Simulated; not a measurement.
# RbMgF3: one change and its effect

System: RbMgF3 (5 atoms in the cell).
Method of the first run: DFT LDA, scalar-relativistic, plane waves, PAW, no spin polarisation.

The structure derives from a Materials Project entry. Text and figures count atoms from 1; the logs count them from 0 in places.

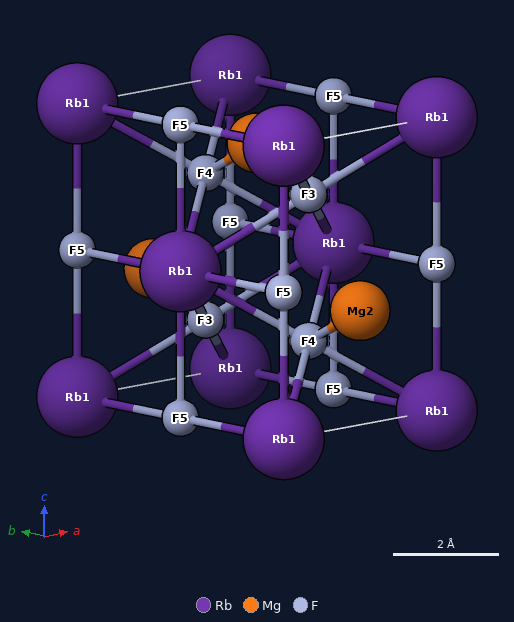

Fig. 1: The structure (ball-and-stick view of the cell 2 times as large as that of the calculation, set on its symmetry axes, seen at an oblique angle; atoms are numbered from 1 in the order of the input).

## Input file, the first run
```yaml
crystal:
  lattice:
    - [4.056934, 0.0, 0.0]
    - [0.0, 4.056934, 0.0]
    - [0.0, 0.0, 4.056934]
  atoms:
    - { symbol: Rb, position: [0.0, 0.0, 0.0] }
    - { symbol: Mg, position: [0.3890787969, 0.3890787969, 0.5] }
    - { symbol: F, position: [0.0, 0.5, 0.5] }
    - { symbol: F, position: [0.5, 0.0, 0.5] }
    - { symbol: F, position: [0.5, 0.5, 0.0] }
basis:
  ecutwfc: 420
kpoints:
  mp_grid: { grid: [6, 6, 6] }
hamiltonian:
  xc: lda
scf:
  occupations: { method: gaussian, width: 0.05 }
output:
  forces: true
  stress: true
  eigenvalues: true
```

Hardware: 1 thread of an Arm (aarch64) CPU, shared host.

## Output, shortened to warnings, some set-up lines, iterations and results (the first run)
```
Basis set: ecut = 420 eV, 1309 PW (Γ)
Symmetry: 4 space group operations
k-points: 52 of 216 (time reversal used)
Initial density: superposition of atomic densities (neutral atoms: chi_scale 0, normalization atom), corrected by the library's trained network
[...]
SCF iter   1: F=—  HF=-7460.222496 eV  |F-HF|=—  |Δ(HF+E_count)|=         —  Δρ=1.87e-2  dr2=1.62e-1  ethr=1.77e-3  ⟨swp⟩=6.1  Hψ=6713  notcnv=0
SCF iter   2: F=—  HF=-7460.172037 eV  |F-HF|=—  |Δ(HF+E_count)|=   5.05e-2  Δρ=4.96e-3  dr2=5.34e-3  ethr=4.04e-4  ⟨swp⟩=2.0  Hψ=2612  notcnv=0  defer=52
SCF iter   3: F=—  HF=-7460.170292 eV  |F-HF|=—  |Δ(HF+E_count)|=   1.75e-3  Δρ=2.06e-3  dr2=1.69e-3  ethr=1.33e-5  ⟨swp⟩=2.0  Hψ=2030  notcnv=0
SCF iter   4: F=—  HF=-7460.169993 eV  |F-HF|=—  |Δ(HF+E_count)|=   2.98e-4  Δρ=1.10e-3  dr2=4.33e-4  ethr=4.22e-6  ⟨swp⟩=1.8  Hψ=1401  notcnv=0
SCF iter   5: F=—  HF=-7460.169849 eV  |F-HF|=—  |Δ(HF+E_count)|=   1.44e-4  Δρ=2.67e-4  dr2=2.49e-5  ethr=1.08e-6  ⟨swp⟩=2.0  Hψ=2184  notcnv=0
SCF iter   6: F=—  HF=-7460.169836 eV  |F-HF|=—  |Δ(HF+E_count)|=   1.27e-5  Δρ=5.04e-5  dr2=1.18e-6  ethr=6.22e-8  ⟨swp⟩=2.1  Hψ=2248  notcnv=0
SCF iter   7: F=-7460.169837 eV  HF=-7460.169837 eV  |F-HF|=9.29e-9  |Δ(HF+E_count)|=   3.34e-7  Δρ=7.46e-6  dr2=2.98e-8  ethr=2.50e-10  ⟨swp⟩=4.8  Hψ=6371  notcnv=0
SCF 1 converged in 7 iterations: F = -7460.169837 eV  dr2 = 2.98e-8
SCF converged after 7 iterations
Free energy (F): -7460.169837 eV
Harris-Foulkes:  -7460.169837 eV  (|F-HF|=9.29e-9)
Internal energy: -7460.169837 eV  (E = F + TS)
E sigma→0 (E₀):  -7460.169837 eV
Fermi energy:    6.352271 eV
--- Per-component energies (eV) ---
  E_band       = -467.393014
  E_kinetic    = 893.832474
  E_local      = -3846.559961  (includes V_loc(G=0)·N_el)
  E_nonlocal   = 501.628216
  E_hartree    = 1366.478163
  E_xc         = -395.873485
  E_vxc        = -482.021757  (∫ρ·V_xc dr)
  E_paw        = -3356.850402  (= ΣΔE_a)
  E_vpaw       = -267.237312  (= ΣTr[D̂ρ^β])
  E_aug_tail   = 0.006192  (compensation charges beyond the density's cutoff)
  E_ewald      = -2623.592528
  E_core_change = 0.761494  (= ΣΔE_core)
  E_smearing   = -0.000000  (= −TS)
  E_closure    = -0.000000  (closes the sum)
  Σ components = -7460.169837   (vs F -7460.169837, Δ=0.00e0)
--- Forces (eV/Å), atoms counted from 1 ---
  atom   1  Rb    -0.63595704    -0.63595704     0.00000000
  atom   2  Mg     4.64394728     4.64394728     0.00000000
  atom   3  F     -4.27255755     0.79432197     0.00000000
  atom   4  F      0.79432197    -4.27255755     0.00000000
  atom   5  F     -0.52970247    -0.52970247     0.00000000
  max |Σ_I F_I| component: 5.22e-5 eV/Å
--- Stress (GPa, compression-positive) ---
       15.095882      -8.305619       0.000000
       -8.305619      15.095882       0.000000
        0.000000       0.000000      -3.989599
  P = ⅓ Tr σ = 8.7341 GPa (87.341 kbar)
```

For the second run the input was changed thus:
```diff
-    - { symbol: Mg, position: [0.3890787969, 0.3890787969, 0.5] }
+    - { symbol: Mg, position: [0.4445393985, 0.5, 0.5] }
```

Predict how the results change.

With the same functional and potentials, the second run lies 318.7 meV per atom lower. The gap on the mesh goes from 6.79 to 6.96 eV. The pressure goes from 8.73 to −2.53 GPa. The largest force goes from 6.568 to 2.124 eV/Å. The number of SCF iterations is the same. The irreducible k-points go from 52 to 40.

## Output, shortened to warnings, some set-up lines, iterations and results (the second run)
```
Basis set: ecut = 420 eV, 1309 PW (Γ)
Symmetry: 8 space group operations
k-points: 40 of 216 (time reversal used)
Initial density: superposition of atomic densities (neutral atoms: chi_scale 0, normalization atom), corrected by the library's trained network
[...]
SCF iter   1: F=—  HF=-7461.819295 eV  |F-HF|=—  |Δ(HF+E_count)|=         —  Δρ=1.94e-2  dr2=1.74e-1  ethr=1.77e-3  ⟨swp⟩=6.3  Hψ=5044  notcnv=0
SCF iter   2: F=—  HF=-7461.765294 eV  |F-HF|=—  |Δ(HF+E_count)|=   5.40e-2  Δρ=5.09e-3  dr2=5.06e-3  ethr=4.35e-4  ⟨swp⟩=2.0  Hψ=1973  notcnv=0  defer=39
SCF iter   3: F=—  HF=-7461.763550 eV  |F-HF|=—  |Δ(HF+E_count)|=   1.74e-3  Δρ=2.07e-3  dr2=1.57e-3  ethr=1.26e-5  ⟨swp⟩=2.0  Hψ=1666  notcnv=0
SCF iter   4: F=—  HF=-7461.763224 eV  |F-HF|=—  |Δ(HF+E_count)|=   3.26e-4  Δρ=8.86e-4  dr2=2.58e-4  ethr=3.92e-6  ⟨swp⟩=1.1  Hψ=963  notcnv=0
SCF iter   5: F=—  HF=-7461.763136 eV  |F-HF|=—  |Δ(HF+E_count)|=   8.81e-5  Δρ=1.92e-4  dr2=1.22e-5  ethr=6.45e-7  ⟨swp⟩=2.1  Hψ=1261  notcnv=0
SCF iter   6: F=—  HF=-7461.763139 eV  |F-HF|=—  |Δ(HF+E_count)|=   2.97e-6  Δρ=4.09e-5  dr2=5.90e-7  ethr=3.06e-8  ⟨swp⟩=2.0  Hψ=1723  notcnv=0
SCF iter   7: F=-7461.763139 eV  HF=-7461.763139 eV  |F-HF|=4.22e-9  |Δ(HF+E_count)|=   2.78e-7  Δρ=7.43e-6  dr2=2.37e-8  ethr=2.50e-10  ⟨swp⟩=6.1  Hψ=4469  notcnv=0
SCF 1 converged in 7 iterations: F = -7461.763139 eV  dr2 = 2.37e-8
SCF converged after 7 iterations
Free energy (F): -7461.763139 eV
Harris-Foulkes:  -7461.763139 eV  (|F-HF|=4.22e-9)
Internal energy: -7461.763139 eV  (E = F + TS)
E sigma→0 (E₀):  -7461.763139 eV
Fermi energy:    6.370811 eV
--- Per-component energies (eV) ---
  E_band       = -468.155341
  E_kinetic    = 890.215938
  E_local      = -3759.219498  (includes V_loc(G=0)·N_el)
  E_nonlocal   = 500.551534
  E_hartree    = 1325.293309
  E_xc         = -394.969845
  E_vxc        = -480.830029  (∫ρ·V_xc dr)
  E_paw        = -3357.526397  (= ΣΔE_a)
  E_vpaw       = -269.473259  (= ΣTr[D̂ρ^β])
  E_aug_tail   = 0.006208  (compensation charges beyond the density's cutoff)
  E_ewald      = -2666.875882
  E_core_change = 0.761494  (= ΣΔE_core)
  E_smearing   = -0.000000  (= −TS)
  E_closure    = 0.000000  (closes the sum)
  Σ components = -7461.763139   (vs F -7461.763139, Δ=0.00e0)
--- Forces (eV/Å), atoms counted from 1 ---
  atom   1  Rb    -0.28123512     0.00000000     0.00000000
  atom   2  Mg     2.12372142     0.00000000     0.00000000
  atom   3  F     -1.37794672     0.00000000     0.00000000
  atom   4  F     -0.23226539    -0.00000000     0.00000000
  atom   5  F     -0.23226539     0.00000000     0.00000000
  max |Σ_I F_I| component: 8.79e-6 eV/Å
--- Stress (GPa, compression-positive) ---
        1.144902       0.000000       0.000000
        0.000000      -4.366398       0.000000
        0.000000       0.000000      -4.366398
  P = ⅓ Tr σ = -2.5293 GPa (-25.293 kbar)
```

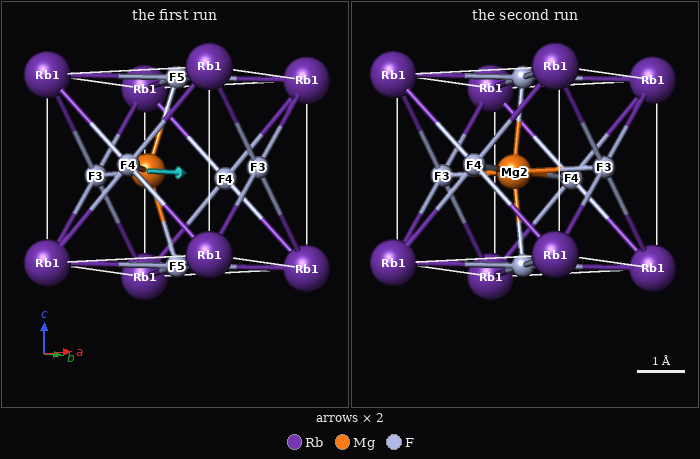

Fig. 2: The two input geometries at one scale (ball-and-stick view of the cell of the calculation, seen at an oblique angle). The teal arrows on the first give the shifts of the atoms relative to the cell, magnified 2 times. The atom that moves furthest is Mg2 (0.50 Å). F and Rb stay in place. The cell doesn't change. Among the contacts that change: Mg2–F4 2.519 → 2.041 Å, Mg2–F3 2.519 → 2.253 Å, Mg2–F5 2.126 → 2.041 Å.

## The two runs side by side

| quantity | the first run | the second run |
| --- | --- | --- |
| outcome | converged | converged |
| free energy per atom (eV) | −1492.0340 | −1492.3526 |
| gap on the mesh (eV) | 6.79 | 6.96 |
| pressure (GPa) | 8.73 | −2.53 |
| largest force (eV/Å) | 6.568 | 2.124 |
| SCF iterations | 7 | 7 |
| irreducible k-points | 52 | 40 |
| plane waves at Γ | 1309 | 1309 |
| wall time (shared host) | 6.6 s | 4.8 s |
